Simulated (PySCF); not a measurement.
**Band-structure run, with input and output: Au (part 1 of 2)**

Au (1 atom in the cell), computed with Kohn-Sham DFT of a periodic cell in Gaussian orbitals, revPBE, DZVP-MOLOPT-SR/GTH-PBE, no spin polarisation (PySCF 2.14.0).

The structure derives from an entry of the Crystallography Open Database. It belongs to a series of runs on one base structure; here: functional = revPBE.

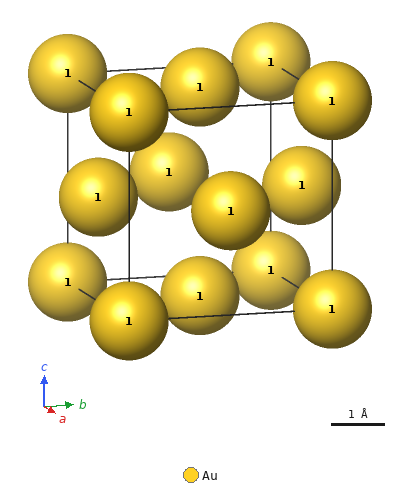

*The structure as given in the input (spheres-only view of the cell 4 times as large as that of the calculation, set on its symmetry axes, seen slightly off an axis; atoms are numbered from 1 in the order of the input). An atom can appear more than once, as a periodic image.*

### The input
```python
import json
import numpy as np
from pyscf.pbc import gto, scf, dft, df
from pyscf.pbc.tools import pyscf_ase
import spglib
from ase import Atoms
from ase.io import read

conv = read('Au.cif')
a, x, z = spglib.find_primitive((conv.cell[:], conv.get_scaled_positions(), conv.numbers), symprec=1e-4)
atoms = Atoms(z, cell=a, scaled_positions=x, pbc=True)
cell = pyscf_ase.cell_from_ase(atoms)
cell.basis = 'DZVP-MOLOPT-SR-GTH-q11'
cell.pseudo = 'GTH-PBE-q11'
cell.ke_cutoff = 88  # hartree
cell.exp_to_discard = 0.02
cell.precision = 1e-08
cell.space_group_symmetry = True
cell.symmorphic = False
cell.max_memory = 5880  # MB
cell.verbose = 4
cell.build()

res = {}
kpts = cell.make_kpts([4, 4, 4], space_group_symmetry=True, time_reversal_symmetry=True)
cell.space_group_symmetry = False  # the mesh holds the operations; no search on the supercells of the integral code
mf = dft.KRKS(cell, kpts, xc='GGA_X_PBE_R,GGA_C_PBE')
mf = mf.multigrid_numint()
mf = mf.smearing(sigma=0.00183747, method='fermi')  # hartree
mf.conv_tol = 1e-07
mf.max_cycle = 60

atoms.calc = pyscf_ase.PySCF(method=mf)
print('ASE energy = %.8f eV' % atoms.get_potential_energy())
mf = atoms.calc.method_scan
res.update(converged=bool(mf.converged), e_tot=mf.e_tot, nelec=cell.nelectron, nao=cell.nao, mesh=list(map(int, cell.mesh)), a=cell.lattice_vectors().tolist(), coords=cell.atom_coords().tolist(),
           mo_energy=[np.real(x).tolist() for x in mf.mo_energy], mo_occ=[np.real(x).tolist() for x in mf.mo_occ])
res.update(e_free=mf.e_free, e_zero=mf.e_zero)
res.update(kpts=kpts.kpts_scaled_ibz.tolist(), weights=kpts.weights_ibz.tolist())
res['parts'] = {k: float(np.real(v)) for k, v in mf.scf_summary.items() if np.isscalar(v)}
json.dump(res, open('results.json', 'w'))
if not mf.converged:
    raise SystemExit('SCF not converged')

print('levels (eV)')
for i, kp in enumerate(res['kpts'][:40]):
    print('k %7.4f %7.4f %7.4f  ' % tuple(kp), ' '.join('%.3f' % (x * 27.211386) for x in res['mo_energy'][i][:11]))

mf = mf.to_khf()  # unfold to the whole mesh
kpts = mf.kpts
# Mulliken populations
dm, s = np.asarray(mf.make_rdm1()), np.asarray(mf.get_ovlp())
sites = cell.aoslice_by_atom()[:, 2:]
tot = np.einsum('kij,kji->i', dm, s).real / len(kpts)
res['mulliken'] = [cell.atom_charge(i) - tot[a0:a1].sum() for i, (a0, a1) in enumerate(sites)]
print('Mulliken charges', np.round(res['mulliken'], 5))

path = pyscf_ase.bandpath(cell, npoints=40)
scaled = path.kpts
e_kn = mf.get_bands(cell.get_abs_kpts(scaled))[0]
res.update(band_k=np.asarray(scaled).tolist(), bands=np.asarray(e_kn).real.tolist())
for kp, e in zip(scaled, np.asarray(e_kn).real):
    print('k %7.4f %7.4f %7.4f  ' % tuple(kp), ' '.join('%8.3f' % (x * 27.211386) for x in e[:12]))
res['done'] = True
json.dump(res, open('results.json', 'w'))
```

### File Au.cif
```
data_Au
_cell_length_a 4.07000000
_cell_length_b 4.07000000
_cell_length_c 4.07000000
_cell_angle_alpha 90.00000000
_cell_angle_beta 90.00000000
_cell_angle_gamma 90.00000000
_space_group_name_H-M_alt 'Fm-3m'
_space_group_name_Hall '-F 4 2 3'
_space_group_IT_number 225
loop_
_space_group_symop_operation_xyz
'x,y,z'
'-x,-y,-z'
'-y,x,z'
'y,-x,-z'
'-x,-y,z'
'x,y,-z'
'y,-x,z'
'-y,x,-z'
'x,-y,-z'
'-x,y,z'
'-y,-x,-z'
'y,x,z'
'-x,y,-z'
'x,-y,z'
'y,x,-z'
'-y,-x,z'
'z,x,y'
'-z,-x,-y'
'z,-y,x'
'-z,y,-x'
'z,-x,-y'
'-z,x,y'
'z,y,-x'
'-z,-y,x'
'-z,x,-y'
'z,-x,y'
'-z,-y,-x'
'z,y,x'
'-z,-x,y'
'z,x,-y'
'-z,y,x'
'z,-y,-x'
'y,z,x'
'-y,-z,-x'
'x,z,-y'
'-x,-z,y'
'-y,z,-x'
'y,-z,x'
'-x,z,y'
'x,-z,-y'
'-y,-z,x'
'y,z,-x'
'-x,-z,-y'
'x,z,y'
'y,-z,-x'
'-y,z,x'
'x,-z,y'
'-x,z,-y'
'x,y+1/2,z+1/2'
'-x,-y+1/2,-z+1/2'
'-y,x+1/2,z+1/2'
'y,-x+1/2,-z+1/2'
'-x,-y+1/2,z+1/2'
'x,y+1/2,-z+1/2'
'y,-x+1/2,z+1/2'
'-y,x+1/2,-z+1/2'
'x,-y+1/2,-z+1/2'
'-x,y+1/2,z+1/2'
'-y,-x+1/2,-z+1/2'
'y,x+1/2,z+1/2'
'-x,y+1/2,-z+1/2'
'x,-y+1/2,z+1/2'
'y,x+1/2,-z+1/2'
'-y,-x+1/2,z+1/2'
'z,x+1/2,y+1/2'
'-z,-x+1/2,-y+1/2'
'z,-y+1/2,x+1/2'
'-z,y+1/2,-x+1/2'
'z,-x+1/2,-y+1/2'
'-z,x+1/2,y+1/2'
'z,y+1/2,-x+1/2'
'-z,-y+1/2,x+1/2'
'-z,x+1/2,-y+1/2'
'z,-x+1/2,y+1/2'
'-z,-y+1/2,-x+1/2'
'z,y+1/2,x+1/2'
'-z,-x+1/2,y+1/2'
'z,x+1/2,-y+1/2'
'-z,y+1/2,x+1/2'
'z,-y+1/2,-x+1/2'
'y,z+1/2,x+1/2'
'-y,-z+1/2,-x+1/2'
'x,z+1/2,-y+1/2'
'-x,-z+1/2,y+1/2'
'-y,z+1/2,-x+1/2'
'y,-z+1/2,x+1/2'
'-x,z+1/2,y+1/2'
'x,-z+1/2,-y+1/2'
'-y,-z+1/2,x+1/2'
'y,z+1/2,-x+1/2'
'-x,-z+1/2,-y+1/2'
'x,z+1/2,y+1/2'
'y,-z+1/2,-x+1/2'
'-y,z+1/2,x+1/2'
'x,-z+1/2,y+1/2'
'-x,z+1/2,-y+1/2'
'x+1/2,y,z+1/2'
'-x+1/2,-y,-z+1/2'
'-y+1/2,x,z+1/2'
'y+1/2,-x,-z+1/2'
'-x+1/2,-y,z+1/2'
'x+1/2,y,-z+1/2'
'y+1/2,-x,z+1/2'
'-y+1/2,x,-z+1/2'
'x+1/2,-y,-z+1/2'
'-x+1/2,y,z+1/2'
'-y+1/2,-x,-z+1/2'
'y+1/2,x,z+1/2'
'-x+1/2,y,-z+1/2'
'x+1/2,-y,z+1/2'
'y+1/2,x,-z+1/2'
'-y+1/2,-x,z+1/2'
'z+1/2,x,y+1/2'
'-z+1/2,-x,-y+1/2'
'z+1/2,-y,x+1/2'
'-z+1/2,y,-x+1/2'
'z+1/2,-x,-y+1/2'
'-z+1/2,x,y+1/2'
'z+1/2,y,-x+1/2'
'-z+1/2,-y,x+1/2'
'-z+1/2,x,-y+1/2'
'z+1/2,-x,y+1/2'
'-z+1/2,-y,-x+1/2'
'z+1/2,y,x+1/2'
'-z+1/2,-x,y+1/2'
'z+1/2,x,-y+1/2'
'-z+1/2,y,x+1/2'
'z+1/2,-y,-x+1/2'
'y+1/2,z,x+1/2'
'-y+1/2,-z,-x+1/2'
'x+1/2,z,-y+1/2'
'-x+1/2,-z,y+1/2'
'-y+1/2,z,-x+1/2'
'y+1/2,-z,x+1/2'
'-x+1/2,z,y+1/2'
'x+1/2,-z,-y+1/2'
'-y+1/2,-z,x+1/2'
'y+1/2,z,-x+1/2'
'-x+1/2,-z,-y+1/2'
'x+1/2,z,y+1/2'
'y+1/2,-z,-x+1/2'
'-y+1/2,z,x+1/2'
'x+1/2,-z,y+1/2'
'-x+1/2,z,-y+1/2'
'x+1/2,y+1/2,z'
'-x+1/2,-y+1/2,-z'
'-y+1/2,x+1/2,z'
'y+1/2,-x+1/2,-z'
'-x+1/2,-y+1/2,z'
'x+1/2,y+1/2,-z'
'y+1/2,-x+1/2,z'
'-y+1/2,x+1/2,-z'
'x+1/2,-y+1/2,-z'
'-x+1/2,y+1/2,z'
'-y+1/2,-x+1/2,-z'
'y+1/2,x+1/2,z'
'-x+1/2,y+1/2,-z'
'x+1/2,-y+1/2,z'
'y+1/2,x+1/2,-z'
'-y+1/2,-x+1/2,z'
'z+1/2,x+1/2,y'
'-z+1/2,-x+1/2,-y'
'z+1/2,-y+1/2,x'
'-z+1/2,y+1/2,-x'
'z+1/2,-x+1/2,-y'
'-z+1/2,x+1/2,y'
'z+1/2,y+1/2,-x'
'-z+1/2,-y+1/2,x'
'-z+1/2,x+1/2,-y'
'z+1/2,-x+1/2,y'
'-z+1/2,-y+1/2,-x'
'z+1/2,y+1/2,x'
'-z+1/2,-x+1/2,y'
'z+1/2,x+1/2,-y'
'-z+1/2,y+1/2,x'
'z+1/2,-y+1/2,-x'
'y+1/2,z+1/2,x'
'-y+1/2,-z+1/2,-x'
'x+1/2,z+1/2,-y'
'-x+1/2,-z+1/2,y'
'-y+1/2,z+1/2,-x'
'y+1/2,-z+1/2,x'
'-x+1/2,z+1/2,y'
'x+1/2,-z+1/2,-y'
'-y+1/2,-z+1/2,x'
'y+1/2,z+1/2,-x'
'-x+1/2,-z+1/2,-y'
'x+1/2,z+1/2,y'
'y+1/2,-z+1/2,-x'
'-y+1/2,z+1/2,x'
'x+1/2,-z+1/2,y'
'-x+1/2,z+1/2,-y'
loop_
_atom_site_label
_atom_site_type_symbol
_atom_site_symmetry_multiplicity
_atom_site_Wyckoff_symbol
_atom_site_fract_x
_atom_site_fract_y
_atom_site_fract_z
_atom_site_occupancy
Au1 Au 4 a 0.0000000000 0.0000000000 0.0000000000 1
```

Run as:
```bash
OMP_NUM_THREADS=4 python -u run.py > log
```

### Output
```
UserWarning: Electron number 11 and spin 0 are not consistent in cell

  warnings.warn('Electron number %d and spin %d are not consistent '
Discarded 0 diffused primitive functions, 0 contracted functions

PySCF version 2.14.0

[INPUT] verbose = 4
[INPUT] num. atoms = 1
[INPUT] num. electrons = 11
[INPUT] charge = 0
[INPUT] spin (= nelec alpha-beta = 2S) = 0
[INPUT] symmetry False subgroup None
[INPUT] Mole.unit = angstrom
[INPUT] Symbol           X                Y                Z      unit          X                Y                Z       unit  Magmom
[INPUT]  1 Au     0.000000000000   0.000000000000   0.000000000000 AA    0.000000000000   0.000000000000   0.000000000000 Bohr   0.0

nuclear repulsion = -36.0652023961577
number of shells = 4
number of NR pGTOs = 80
number of NR cGTOs = 25
basis = DZVP-MOLOPT-SR-GTH-q11
ecp = {}
lattice vectors  a1 [0.000000000, 3.845592663, 3.845592663]
                 a2 [3.845592663, 0.000000000, 3.845592663]
                 a3 [3.845592663, 3.845592663, 0.000000000]
dimension = 3
low_dim_ft_type = None
Cell volume = 113.742
exp_to_discard = 0.02
rcut = 29.394077174299394 (nimgs = [7 7 7])
precision = 1e-08
pseudo = GTH-PBE-q11
ke_cutoff = 88
    = [25 25 25] mesh (15625 PWs)
[Cell] Point group symbol:  m-3m
time reversal: False
k-points in IBZ                         weights
  0:  0.000000,  0.000000,  0.000000    1/64
  1:  0.500000,  0.500000,  0.000000    3/64
  2:  0.500000,  0.500000,  0.500000    4/64
  3:  0.750000,  0.500000,  0.250000    6/64
  4:  0.750000,  0.750000,  0.000000    6/64
  5:  0.750000,  0.750000,  0.250000    24/64
  6:  0.750000,  0.750000,  0.500000    12/64
  7:  0.750000,  0.750000,  0.750000    8/64
Create scanner for <class 'pyscf.pbc.scf.smearing.SmearingKsymAdaptedKRKS'>
Set new lattice vectors
[[0.    2.035 2.035]
 [2.035 0.    2.035]
 [2.035 2.035 0.   ]]
New geometry
   1 Au     0.000000000000   0.000000000000   0.000000000000 AA    0.000000000000   0.000000000000   0.000000000000 Bohr
Discarded 0 diffused primitive functions, 0 contracted functions
time reversal: False
k-points in IBZ                         weights
  0:  0.000000,  0.000000,  0.000000    1/64
  1:  0.000000,  0.000000,  0.250000    1/64
  2:  0.000000,  0.000000,  0.500000    1/64
  3:  0.000000,  0.000000,  0.750000    1/64
  4: -0.000000,  0.250000,  0.000000    1/64
  5:  0.000000,  0.250000,  0.250000    1/64
  6:  0.000000,  0.250000,  0.500000    1/64
  7:  0.000000,  0.250000,  0.750000    1/64
  8: -0.000000,  0.500000,  0.000000    1/64
  9: -0.000000,  0.500000,  0.250000    1/64
 10:  0.000000,  0.500000,  0.500000    1/64
 11:  0.000000,  0.500000,  0.750000    1/64
 12: -0.000000,  0.750000,  0.000000    1/64
 13: -0.000000,  0.750000,  0.250000    1/64
 14:  0.000000,  0.750000,  0.500000    1/64
 15:  0.000000,  0.750000,  0.750000    1/64
 16:  0.250000, -0.000000, -0.000000    1/64
 17:  0.250000,  0.000000,  0.250000    1/64
 18:  0.250000,  0.000000,  0.500000    1/64
 19:  0.250000,  0.000000,  0.750000    1/64
 20:  0.250000,  0.250000,  0.000000    1/64
 21:  0.250000,  0.250000,  0.250000    1/64
 22:  0.250000,  0.250000,  0.500000    1/64
 23:  0.250000,  0.250000,  0.750000    1/64
 24:  0.250000,  0.500000,  0.000000    1/64
 25:  0.250000,  0.500000,  0.250000    1/64
 26:  0.250000,  0.500000,  0.500000    1/64
 27:  0.250000,  0.500000,  0.750000    1/64
 28:  0.250000,  0.750000,  0.000000    1/64
 29:  0.250000,  0.750000,  0.250000    1/64
 30:  0.250000,  0.750000,  0.500000    1/64
 31:  0.250000,  0.750000,  0.750000    1/64
 32:  0.500000, -0.000000, -0.000000    1/64
 33:  0.500000, -0.000000,  0.250000    1/64
 34:  0.500000,  0.000000,  0.500000    1/64
 35:  0.500000,  0.000000,  0.750000    1/64
 36:  0.500000,  0.250000, -0.000000    1/64
 37:  0.500000,  0.250000,  0.250000    1/64
 38:  0.500000,  0.250000,  0.500000    1/64
 39:  0.500000,  0.250000,  0.750000    1/64
 40:  0.500000,  0.500000,  0.000000    1/64
 41:  0.500000,  0.500000,  0.250000    1/64
 42:  0.500000,  0.500000,  0.500000    1/64
 43:  0.500000,  0.500000,  0.750000    1/64
 44:  0.500000,  0.750000,  0.000000    1/64
 45:  0.500000,  0.750000,  0.250000    1/64
 46:  0.500000,  0.750000,  0.500000    1/64
 47:  0.500000,  0.750000,  0.750000    1/64
 48:  0.750000, -0.000000, -0.000000    1/64
 49:  0.750000, -0.000000,  0.250000    1/64
 50:  0.750000,  0.000000,  0.500000    1/64
 51:  0.750000,  0.000000,  0.750000    1/64
 52:  0.750000,  0.250000, -0.000000    1/64
 53:  0.750000,  0.250000,  0.250000    1/64
 54:  0.750000,  0.250000,  0.500000    1/64
 55:  0.750000,  0.250000,  0.750000    1/64
 56:  0.750000,  0.500000,  0.000000    1/64
 57:  0.750000,  0.500000,  0.250000    1/64
 58:  0.750000,  0.500000,  0.500000    1/64
 59:  0.750000,  0.500000,  0.750000    1/64
 60:  0.750000,  0.750000,  0.000000    1/64
 61:  0.750000,  0.750000,  0.250000    1/64
 62:  0.750000,  0.750000,  0.500000    1/64
 63:  0.750000,  0.750000,  0.750000    1/64
time reversal: False
```

The PySCF run behind this took 19 s (wall time) on 4 threads of Intel Xeon 6975P-C (Granite Rapids). The host was shared with other jobs, which can slow a run.
